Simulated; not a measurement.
# Collinear magnetic orders of EuNi5As3

A self-consistent run ends on one state, which hangs on the start. Several orders of EuNi5As3 are therefore started and their energies compared.

Method: PBEsol with U = 6 eV on Eu f; plane-wave spin-polarised DFT, collinear, default PAW files, self-consistent single point.

### Step 1. Set-up

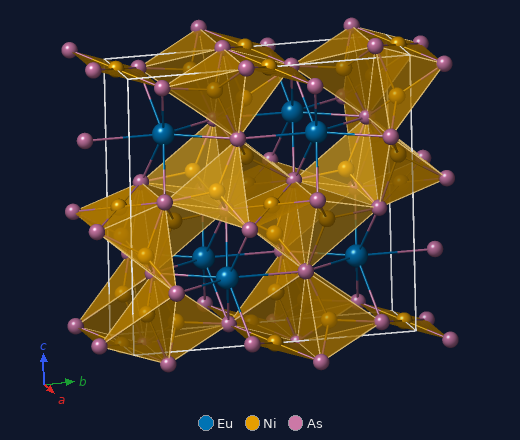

Start, viewed slightly off an axis; europium blue, nickel orange, arsenic pink. This picture shows the conventional cell, with its axes. Some periodic images of atoms are drawn too.

### Step 2. Run 1 (ferro ++++++++++++)

A self-consistent run from these starting moments shows which magnetic state they lead to.

All moments start parallel, the simplest order.

input.yaml reads:

```yaml
crystal:
  lattice:
    - [1.85679549, -6.0500077401, 0.0]
    - [1.85679549, 6.0500077401, 0.0]
    - [0.0, 0.0, 11.7534372902]
  atoms:
    - { symbol: Eu, position: [0.66325811, 0.33674189, 0.75], spin: 7.0 }
    - { symbol: Eu, position: [0.33674189, 0.66325811, 0.25], spin: 7.0 }
    - { symbol: Ni, position: [0.69345174, 0.30654826, 0.43347675], spin: 1.0 }
    - { symbol: Ni, position: [0.30654826, 0.69345174, 0.93347675], spin: 1.0 }
    - { symbol: Ni, position: [0.5, 0.5, 0.5], spin: 1.0 }
    - { symbol: Ni, position: [0.5, 0.5, 0.0], spin: 1.0 }
    - { symbol: Ni, position: [0.04895923, 0.95104077, 0.14445839], spin: 1.0 }
    - { symbol: Ni, position: [0.95104077, 0.04895923, 0.85554161], spin: 1.0 }
    - { symbol: Ni, position: [0.95104077, 0.04895923, 0.64445839], spin: 1.0 }
    - { symbol: Ni, position: [0.69345174, 0.30654826, 0.06652325], spin: 1.0 }
    - { symbol: Ni, position: [0.30654826, 0.69345174, 0.56652325], spin: 1.0 }
    - { symbol: Ni, position: [0.04895923, 0.95104077, 0.35554161], spin: 1.0 }
    - { symbol: As, position: [0.12108835, 0.87891165, 0.9571622] }
    - { symbol: As, position: [0.61502673, 0.38497327, 0.25] }
    - { symbol: As, position: [0.12108835, 0.87891165, 0.5428378] }
    - { symbol: As, position: [0.87891165, 0.12108835, 0.4571622] }
    - { symbol: As, position: [0.38497327, 0.61502673, 0.75] }
    - { symbol: As, position: [0.87891165, 0.12108835, 0.0428378] }
magnetization:
  spin_polarized: true
kpoints:
  mp_grid: { grid: [10, 10, 4] }
hamiltonian:
  xc: pbesol
  hubbard:
    sites: [{ species: Eu, l: f, u_eff: 6.0 }]
    projectors: ortho-atomic
scf:
  occupations: { method: fermi_dirac, width: 0.1 }
  lower_state_search: "off"
checkpoint:
  write: ground.run
  compress: false
  write_wavefunctions: false
  write_every: 100000
```

Launch:

```console
> dft run input.yaml --threads 32 --pin off --max-ram 92160MiB --backend cuda --events-out ev --progress --plain --runs-dir out --max-vram 78GiB
```

Numbers of over 12 decimals in the logs are rounded to 6 here.

The program printed:

```text
Engine: dft, aarch64-unknown-linux-gnu
Pseudopotentials: kind: paw
Pseudopotential: Eu, paw, valence charge 17, recommended cutoff 420 eV (normal), Eu.paw
Pseudopotential: Ni, paw, valence charge 18, recommended cutoff 420 eV (normal), Ni.paw
Pseudopotential: As, paw, valence charge 15, recommended cutoff 420 eV (normal), As.paw
Functional definition: PBEsol
  exchange = pbesol_x
  correlation = pbesol_c
device memory: the entry about to start is reckoned to put 28.5 GiB on a device that reports 182.5 GiB free (of which the cap on the GPU budget leaves the run 78.0 GiB)
GPU FFT provider: cuFFT
GPU libraries: cuBLAS 13.8.1, cuFFT 12.4.0, cuSOLVER 12.3.2
GPU matrix products: emulated (plane waves: as basis.precision tells), large ones in fixed point in workspaces of 1.00 GiB
Crystal: 18 atoms, lattice volume = 264.067 Å³
Basis set: ecut = 420 eV, 5173 PW (Γ)
Bands: 197, of which v1, the nominal top of the filled ones, is band 152 counted from 1 (151 counted from 0)
Symmetry: 8 space group operations
Space group: Cmcm (ITA 63), of the structure as read, at distance tolerance 6.4e-5 Å
Magnetic group: BNS 63.457 (UNI 555), of the structure as read, at distance tolerance 6.4e-5 Å
k-points: 93 of 400
Non-local potential: Eu, projectors of the file, l = 0: 3, l = 1: 2, l = 2: 2, l = 3: 3
Non-local potential: Ni, projectors of the file, l = 0: 3, l = 1: 2, l = 2: 3, l = 3: 1
Non-local potential: As, projectors of the file, l = 0: 2, l = 1: 2, l = 2: 3, l = 3: 1
PAW form: soft (Blöchl's): semilocal exchange-correlation on the pseudo side does not see the compensation charge
PAW frozen core: Eu, regenerated for the run's functional, and the local potential with it (the file was generated under x = pbe(κ = 0.804, μ = 0.219515), c = pbe(β = 0.066725))
PAW frozen core: Ni, regenerated for the run's functional, and the local potential with it (the file was generated under x = pbe(κ = 0.804, μ = 0.219515), c = pbe(β = 0.066725))
PAW frozen core: As, regenerated for the run's functional, and the local potential with it (the file was generated under x = pbe(κ = 0.804, μ = 0.219515), c = pbe(β = 0.066725))
PAW one-centre angular grid: Eu, 590 points (default); XC on 64 Gauss nodes
PAW one-centre angular grid: Ni, 590 points (default); XC on 64 Gauss nodes
PAW one-centre angular grid: As, 590 points (default); XC on 64 Gauss nodes
Initial density: superposition of atomic densities (chi_scale 0.1, normalization cell)
Starting moments: Σ|m| = 24 μB on 12 of 18 sites
Initial wavefunctions: pseudopotential atomic-orbital guess
GPU buffer pool allocated for 162000 grid points (all kernels)
GPU transforms: local potential and band sums: pruned to the plane-wave sphere, on 45×45×80
Functional: x = pbesol(κ = 0.804, μ = 0.123457), c = pbesol(β = 0.046)
SCF iter   1: F=—  HF=-104265.422591 eV  |F-HF|=—  |Δ(HF+E_count)|=         —  Δρ=1.79e-1 (↑1.78e-1 ↓1.79e-1)  dr2=3.45e1  dr2_m=6.85e1  M=16.626 μB ∫|m|=17.052 μB  β_m=0.30  ethr=3.10e-3  ⟨swp⟩=5.5  Hψ=118346  notcnv=0  defer=814
preconditioner: auto → Kerker (q_TF=auto, 2.793 Å⁻¹)  [metal: Δε(μ)=0.005 eV  Ē_g=10.216 eV  σ=0.100 eV  W_gap=0.01  n_scr=98 (ndim 8)  ℏωp=28.9 eV  f_vac=0.000  D(μ)=8.02/eV (n_scr^D=56)]
spin=Collinear: Kerker preconditioning applied to the charge; magnetization (m = ρ↑ − ρ↓) channel mixes plain (no charge-response kernel on spin).
SCF iter   2: F=—  HF=-104265.129862 eV  |F-HF|=—  |Δ(HF+E_count)|=   2.93e-1  Δρ=1.30e-1 (↑1.30e-1 ↓1.04e-1)  dr2=3.95e0  dr2_m=3.24e1  M=16.792 μB ∫|m|=17.263 μB  β_m=0.30  ethr=3.10e-3  ⟨swp⟩=3.0  Hψ=64083  notcnv=0  defer=5045
SCF iter   3: F=—  HF=-104265.887365 eV  |F-HF|=—  |Δ(HF+E_count)|=   7.58e-1  Δρ=8.58e-2 (↑8.58e-2 ↓8.11e-2)  dr2=3.72e0  dr2_m=1.63e1  M=16.151 μB ∫|m|=16.599 μB  β_m=0.30  ethr=1.30e-3  ⟨swp⟩=2.5  Hψ=62478  notcnv=0  defer=4927
SCF iter   4: F=—  HF=-104265.817247 eV  |F-HF|=—  |Δ(HF+E_count)|=   7.01e-2  Δρ=5.71e-2 (↑5.35e-2 ↓5.71e-2)  dr2=5.36e-1  dr2_m=7.32e0  M=15.895 μB ∫|m|=16.328 μB  β_m=0.30  ethr=1.22e-3  ⟨swp⟩=2.7  Hψ=55220  notcnv=0  defer=4927
SCF iter   5: F=—  HF=-104266.347867 eV  |F-HF|=—  |Δ(HF+E_count)|=   5.31e-1  Δρ=5.14e-2 (↑5.14e-2 ↓4.08e-2)  dr2=6.97e-1  dr2_m=5.03e0  M=15.786 μB ∫|m|=16.194 μB  β_m=0.30  ethr=1.76e-4  ⟨swp⟩=2.5  Hψ=65931  notcnv=0  defer=4962
SCF iter   6: F=—  HF=-104266.478485 eV  |F-HF|=—  |Δ(HF+E_count)|=   1.31e-1  Δρ=3.70e-2 (↑3.70e-2 ↓2.91e-2)  dr2=1.81e-1  dr2_m=2.63e0  M=15.501 μB ∫|m|=15.893 μB  β_m=0.30  ethr=1.76e-4  ⟨swp⟩=2.4  Hψ=52140  notcnv=0  defer=4962
SCF iter   7: F=—  HF=-104266.499935 eV  |F-HF|=—  |Δ(HF+E_count)|=   2.14e-2  Δρ=2.43e-2 (↑2.43e-2 ↓2.18e-2)  dr2=1.13e-1  dr2_m=1.26e0  M=15.247 μB ∫|m|=15.616 μB  β_m=0.30  ethr=5.95e-5  ⟨swp⟩=2.5  Hψ=66069  notcnv=0  defer=4957
SCF iter   8: F=—  HF=-104266.526775 eV  |F-HF|=—  |Δ(HF+E_count)|=   2.68e-2  Δρ=1.87e-2 (↑1.59e-2 ↓1.87e-2)  dr2=3.37e-2  dr2_m=7.22e-1  M=15.023 μB ∫|m|=15.372 μB  β_m=0.30  ethr=3.70e-5  ⟨swp⟩=2.3  Hψ=61114  notcnv=0  defer=4957
SCF iter   9: F=—  HF=-104266.561283 eV  |F-HF|=—  |Δ(HF+E_count)|=   3.45e-2  Δρ=1.48e-2 (↑1.28e-2 ↓1.48e-2)  dr2=1.74e-2  dr2_m=4.56e-1  M=14.885 μB ∫|m|=15.215 μB  β_m=0.30  ethr=1.11e-5  ⟨swp⟩=1.7  Hψ=42441  notcnv=0  defer=4957
Mixer restart at iter 9: flushing history
spin-set hold released at iteration 9 (site moments contracting): the magnetisation degrees of freedom join the quasi-Newton model from the next iteration; the mixer history was flushed
[...]
SCF iter  14: F=—  HF=-104266.638899 eV  |F-HF|=—  |Δ(HF+E_count)|=   5.55e-3  Δρ=1.13e-3 (↑8.90e-4 ↓1.13e-3)  dr2=5.87e-3  dr2_m=7.49e-4  M=14.143 μB ∫|m|=14.366 μB  β_m=0.51  ethr=2.63e-6  ⟨swp⟩=2.4  Hψ=64895  notcnv=0  defer=4957
SCF iter  15: F=—  HF=-104266.640290 eV  |F-HF|=—  |Δ(HF+E_count)|=   1.39e-3  Δρ=1.30e-3 (↑1.30e-3 ↓1.20e-3)  dr2=1.33e-2  dr2_m=8.50e-5  M=14.117 μB ∫|m|=14.350 μB  β_m=0.37  ethr=1.93e-6  ⟨swp⟩=2.0  Hψ=50545  notcnv=0  defer=4952
SCF iter  16: F=—  HF=-104266.641036 eV  |F-HF|=—  |Δ(HF+E_count)|=   7.46e-4  Δρ=5.67e-4 (↑5.67e-4 ↓3.64e-4)  dr2=1.53e-3  dr2_m=8.47e-5  M=14.112 μB ∫|m|=14.348 μB  β_m=0.38  ethr=1.93e-6  ⟨swp⟩=2.0  Hψ=41432  notcnv=0  defer=4952
SCF iter  17: F=—  HF=-104266.637599 eV  |F-HF|=—  |Δ(HF+E_count)|=   3.44e-3  Δρ=2.14e-4 (↑2.14e-4 ↓1.31e-4)  dr2=2.14e-4  dr2_m=1.16e-5  M=14.108 μB ∫|m|=14.347 μB  β_m=0.59  ethr=5.03e-7  ⟨swp⟩=1.4  Hψ=32528  notcnv=0  defer=4952
SCF iter  18: F=—  HF=-104266.635653 eV  |F-HF|=—  |Δ(HF+E_count)|=   1.95e-3  Δρ=6.37e-5 (↑4.98e-5 ↓6.37e-5)  dr2=1.96e-5  dr2_m=2.75e-6  M=14.106 μB ∫|m|=14.347 μB  β_m=0.80  ethr=7.05e-8  ⟨swp⟩=2.0  Hψ=46357  notcnv=0  defer=4952
SCF iter  19: F=—  HF=-104266.637379 eV  |F-HF|=—  |Δ(HF+E_count)|=   1.73e-3  Δρ=3.57e-5 (↑3.57e-5 ↓1.59e-5)  dr2=5.60e-6  dr2_m=3.79e-7  M=14.105 μB ∫|m|=14.348 μB  β_m=0.72  ethr=6.43e-9  ⟨swp⟩=2.0  Hψ=45981  notcnv=0  defer=4952
SCF iter  20: F=—  HF=-104266.637379 eV  |F-HF|=—  |Δ(HF+E_count)|=   3.71e-7  Δρ=2.56e-5 (↑1.81e-5 ↓2.56e-5)  dr2=4.02e-6  dr2_m=7.14e-8  M=14.105 μB ∫|m|=14.348 μB  β_m=0.61  ethr=1.84e-9  ⟨swp⟩=2.0  Hψ=54638  notcnv=0  defer=4952
SCF iter  21: F=—  HF=-104266.637378 eV  |F-HF|=—  |Δ(HF+E_count)|=   2.42e-7  Δρ=1.20e-5 (↑1.20e-5 ↓9.82e-6)  dr2=8.79e-7  dr2_m=4.11e-8  M=14.105 μB ∫|m|=14.348 μB  β_m=0.53  ethr=1.32e-9  ⟨swp⟩=2.0  Hψ=44103  notcnv=0  defer=4952
SCF iter  22: F=—  HF=-104266.637378 eV  |F-HF|=—  |Δ(HF+E_count)|=   6.57e-8  Δρ=6.47e-6 (↑3.74e-6 ↓6.47e-6)  dr2=1.60e-7  dr2_m=1.56e-8  M=14.105 μB ∫|m|=14.348 μB  β_m=0.58  ethr=2.89e-10  ⟨swp⟩=2.3  Hψ=56146  notcnv=0  defer=4952
SCF iter  23: F=-104266.637378 eV  HF=-104266.637378 eV  |F-HF|=3.45e-8  |Δ(HF+E_count)|=   1.71e-8  Δρ=2.91e-6 (↑1.99e-6 ↓2.91e-6)  dr2=3.88e-8  dr2_m=2.35e-9  M=14.105 μB ∫|m|=14.348 μB  ethr=3.29e-11  ⟨swp⟩=10.5  Hψ=155023  notcnv=0
SCF 1 converged in 23 iterations: F = -104266.637378 eV  dr2 = 3.88e-8
  greatest PAW one-centre occupation: 1.001 electrons in one spin orbital (limit 2), on the Ni atom at site 10 (counted from 0), in its partial waves of l = 1
SCF converged after 23 iterations
Magnetization: 14.1050 μB (159.0525 up, 144.9475 down)
Absolute magnetization: 14.3734 μB (∫|ρ↑−ρ↓|, with the PAW one-centre terms)
Spin contamination: 0.4818 ħ² per cell (⟨S²⟩ above its minimum at these occupations)
Per-site moments (μB) at R_I (Å): [(6.882761, 1.280521), (6.882761, 1.280521), (-0.00175987, 0.932774), (-0.00175987, 0.932774), (0.015181, 0.997527), (0.015181, 0.997527), (-0.00189054, 0.976830), (-0.00189054, 0.976830), (-0.00189054, 0.976830), (-0.00175987, 0.932774), (-0.00175987, 0.932774), (-0.00189054, 0.976830), (-0.00678226, 0.932774), (-0.00940497, 0.971865), (-0.00678226, 0.932774), (-0.00678226, 0.932774), (-0.00940497, 0.971865), (-0.00678226, 0.932774)]
Free energy (F): -104266.637378 eV
Harris-Foulkes:  -104266.637378 eV  (|F-HF|=3.45e-8)
Internal energy: -104266.302086 eV  (E = F + TS)
E sigma→0 (E₀):  -104266.469732 eV
Entropy (-TS):   -0.335292 eV (-18.627 meV/atom)
Fermi energy:    15.965938 eV
--- Per-component energies (eV) ---
  E_band       = -4053.091717
  E_kinetic    = 4186.261024
  E_local      = -54837.358955  (includes V_loc(G=0)·N_el)
  E_nonlocal   = 3367.887807
  E_hartree    = 24822.533004
  E_xc         = -1676.502251
  E_vxc        = -1984.641057  (∫ρ·V_xc dr)
  E_hubbard    = 0.498069  (on-site DFT+U / exact-exchange correction)
  E_vhub       = -40.650272  (the Hubbard potential's part of the band-sum identity)
  E_paw        = -39336.091237  (= ΣΔE_a)
  E_vpaw       = -4389.695491  (= ΣTr[D̂ρ^β])
  E_aug_tail   = 0.005007  (compensation charges beyond the density's cutoff)
  E_ewald      = -40802.479678
  E_core_change = 8.945123  (= ΣΔE_core)
  E_smearing   = -0.335292  (= −TS)
  E_closure    = -0.000000  (closes the sum)
  Σ components = -104266.637378   (vs F -104266.637378, Δ=0.00e0)
Occupation matrices written to <dir>
```

Run time: 9.4 s. Hardware: 1 × NVIDIA GB200 with 32 threads of Arm Neoverse V2, shared host; peak memory 2.7 GiB; 2.8 min of CPU time.

Site moment by atom:

```csv
atom,site moment (μB)
Eu1,6.88
Eu2,6.88
Ni3,0.00
Ni4,0.00
Ni5,0.02
Ni6,0.02
Ni7,0.00
Ni8,0.00
Ni9,0.00
Ni10,0.00
Ni11,0.00
Ni12,0.00
As13,-0.01
As14,-0.01
As15,-0.01
As16,-0.01
As17,-0.01
As18,-0.01
```

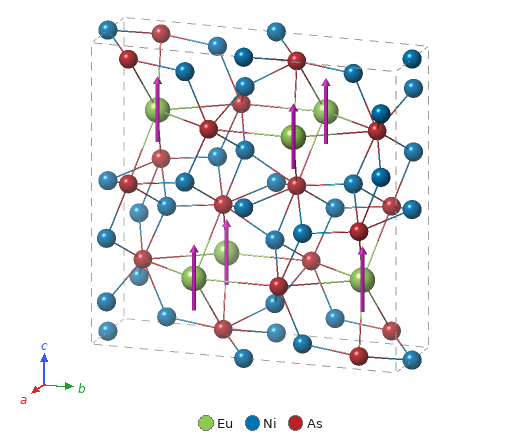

Site moment as arrows, the longest 6.88 μB. Up and down stand for the sign. Arrows give size and sign along the axis of quantisation, drawn up and down the page. Bonds to atoms that aren't drawn are left out. Some periodic images of atoms are drawn too.

The run ends ferromagnetic, with moments up to 6.88 μB; some typed moments fell under 0.15 μB.

### Step 3. Order 2, typed as antiferro +−−++−+−−+−+

Opposed moments come next; the k mesh has the same density, so that energies compare.

input.yaml, the sections that differ from step 2:

```yaml
crystal:
  lattice:
    - [1.85679549, -6.0500077401, 0.0]
    - [1.85679549, 6.0500077401, 0.0]
    - [0.0, 0.0, 11.7534372902]
  atoms:
    - { symbol: Eu, position: [0.66325811, 0.33674189, 0.75], spin: 7.0 }
    - { symbol: Eu, position: [0.33674189, 0.66325811, 0.25], spin: -7.0 }
    - { symbol: Ni, position: [0.69345174, 0.30654826, 0.43347675], spin: -1.0 }
    - { symbol: Ni, position: [0.30654826, 0.69345174, 0.93347675], spin: 1.0 }
    - { symbol: Ni, position: [0.5, 0.5, 0.5], spin: 1.0 }
    - { symbol: Ni, position: [0.5, 0.5, 0.0], spin: -1.0 }
    - { symbol: Ni, position: [0.04895923, 0.95104077, 0.14445839], spin: 1.0 }
    - { symbol: Ni, position: [0.95104077, 0.04895923, 0.85554161], spin: -1.0 }
    - { symbol: Ni, position: [0.95104077, 0.04895923, 0.64445839], spin: -1.0 }
    - { symbol: Ni, position: [0.69345174, 0.30654826, 0.06652325], spin: 1.0 }
    - { symbol: Ni, position: [0.30654826, 0.69345174, 0.56652325], spin: -1.0 }
    - { symbol: Ni, position: [0.04895923, 0.95104077, 0.35554161], spin: 1.0 }
    - { symbol: As, position: [0.12108835, 0.87891165, 0.9571622] }
    - { symbol: As, position: [0.61502673, 0.38497327, 0.25] }
    - { symbol: As, position: [0.12108835, 0.87891165, 0.5428378] }
    - { symbol: As, position: [0.87891165, 0.12108835, 0.4571622] }
    - { symbol: As, position: [0.38497327, 0.61502673, 0.75] }
    - { symbol: As, position: [0.87891165, 0.12108835, 0.0428378] }
# magnetization, kpoints, hamiltonian, scf, checkpoint: as in step 2
```

The program printed:

```text
[...]
concurrent solve slots: 30 of 32 are kept, ahead of what memory takes: no pass of the eigensolver takes more rounds on 30
[...]
Crystal: 18 atoms, lattice volume = 264.067 Å³
Basis set: ecut = 420 eV, 5173 PW (Γ)
Bands: 197, of which v1, the nominal top of the filled ones, is band 152 counted from 1 (151 counted from 0)
Symmetry: 2 space group operations
[...]
k-points: 117 of 400 (time reversal used)
[...]
Starting moments: Σ|m| = 24 μB on 12 of 18 sites
Starting magnetic order: altermagnet, d-wave, planar spin-momentum locking; spin-degenerate planes through Γ normal to [0 0 1], [1 -1 0] of the run's lattice
[...]
SCF iter   1: F=—  HF=-104265.602471 eV  |F-HF|=—  |Δ(HF+E_count)|=         —  Δρ=1.78e-1 (↑1.78e-1 ↓1.78e-1)  dr2=3.45e1  dr2_m=6.79e1  M=0.000 μB ∫|m|=17.281 μB  β_m=0.30  ethr=3.10e-3  ⟨swp⟩=4.9  Hψ=142083  notcnv=0  defer=3482
[...]
SCF iter   2: F=—  HF=-104265.203572 eV  |F-HF|=—  |Δ(HF+E_count)|=   3.99e-1  Δρ=1.17e-1 (↑1.17e-1 ↓1.17e-1)  dr2=3.98e0  dr2_m=3.22e1  M=-0.000 μB ∫|m|=17.443 μB  β_m=0.30  ethr=3.10e-3  ⟨swp⟩=3.0  Hψ=84769  notcnv=0  defer=7246
[...]
SCF iter   9: F=—  HF=-104266.559530 eV  |F-HF|=—  |Δ(HF+E_count)|=   3.45e-2  Δρ=1.39e-2 (↑1.39e-2 ↓1.39e-2)  dr2=1.85e-2  dr2_m=4.62e-1  M=0.000 μB ∫|m|=15.259 μB  β_m=0.30  ethr=1.04e-5  ⟨swp⟩=2.3  Hψ=66562  notcnv=0  defer=6882
[...]
SCF iter  14: F=—  HF=-104266.644357 eV  |F-HF|=—  |Δ(HF+E_count)|=   1.44e-3  Δρ=2.44e-3 (↑2.39e-3 ↓2.44e-3)  dr2=4.48e-2  dr2_m=1.72e-3  M=-0.000 μB ∫|m|=14.393 μB  β_m=0.46  ethr=2.34e-6  ⟨swp⟩=2.7  Hψ=80533  notcnv=0  defer=6920
[...]
SCF iter  25: F=—  HF=-104266.638201 eV  |F-HF|=—  |Δ(HF+E_count)|=   4.96e-7  Δρ=3.24e-5 (↑3.24e-5 ↓3.19e-5)  dr2=9.16e-6  dr2_m=1.38e-8  M=-0.000 μB ∫|m|=14.347 μB  β_m=0.52  ethr=3.33e-10  ⟨swp⟩=2.0  Hψ=73870  notcnv=0  defer=6908  recentre
[...]
SCF iter  27: F=-104266.638201 eV  HF=-104266.638201 eV  |F-HF|=8.04e-8  |Δ(HF+E_count)|=   2.81e-8  Δρ=3.51e-6 (↑2.34e-6 ↓3.51e-6)  dr2=8.32e-8  dr2_m=3.90e-9  M=-0.000 μB ∫|m|=14.347 μB  ethr=3.29e-11  ⟨swp⟩=11.0  Hψ=259308  notcnv=0
SCF 1 converged in 27 iterations: F = -104266.638201 eV  dr2 = 8.32e-8
[...]
SCF converged after 27 iterations
Magnetization: -0.0000 μB (152.0000 up, 152.0000 down)
Absolute magnetization: 14.3655 μB (∫|ρ↑−ρ↓|, with the PAW one-centre terms)
[...]
Per-site moments (μB) at R_I (Å): [(6.882857, 1.280521), (-6.882857, 1.280521), (0.00560792, 0.932774), (-0.00560755, 0.932774), (3.545577955989771e-6, 0.997527), (-4.260454392159023e-6, 0.997527), (0.0092145, 0.976830), (-0.00923862, 0.976830), (-0.00921366, 0.976830), (0.00558712, 0.932774), (-0.005587, 0.932774), (0.00923795, 0.976830), (-0.0066068, 0.932774), (0.010161, 0.971865), (-0.00660568, 0.932774), (0. [...]
Free energy (F): -104266.638201 eV
[...]
Internal energy: -104266.302006 eV  (E = F + TS)
E sigma→0 (E₀):  -104266.470103 eV
Entropy (-TS):   -0.336195 eV (-18.677 meV/atom)
Fermi energy:    15.965671 eV
[...]
Occupation matrices written to <dir>
```

Elapsed: 17 s, on 1 × NVIDIA GB200 with 32 threads; peak memory 3.2 GiB.

Site moment by atom:

```csv
atom,site moment (μB)
Eu1,6.88
Eu2,-6.88
Ni3,0.01
Ni4,-0.01
Ni5,0.00
Ni6,0.00
Ni7,0.01
Ni8,-0.01
Ni9,-0.01
Ni10,0.01
Ni11,-0.01
Ni12,0.01
As13,-0.01
As14,0.01
As15,-0.01
As16,0.01
As17,-0.01
As18,0.01
```

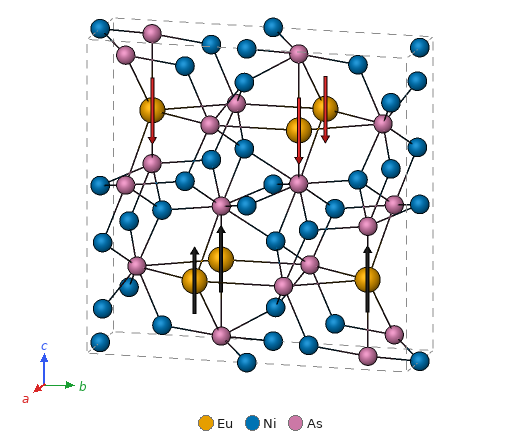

Site moment as arrows, the longest 6.88 μB. Up and down stand for the sign. Arrows give size and sign along the axis of quantisation, drawn up and down the page. The two directions have two colours. Bonds to atoms that aren't drawn are left out. Some periodic images of atoms are drawn too.

The run ends antiferromagnetic, with moments up to 6.88 μB; some typed moments fell under 0.15 μB.

[end of part 1 of 2]

[Logs and program files are shortened in this print: banners, set-up blocks, solver, clock and traceback lines can be left out without a mark of their own.]

[Logs are printed without paths, hosts, clocks, repeated set-up lines and the standing remarks that a program may print on its own settings, such as how far it seeks lower states.]

[Hosts, paths, dates, database ids (printed as entryN), source tags and the programs' standing remarks are cut or masked in the printed files.]

[Where a cell is said to come from a database of computed structures, the database is the Materials Project.]
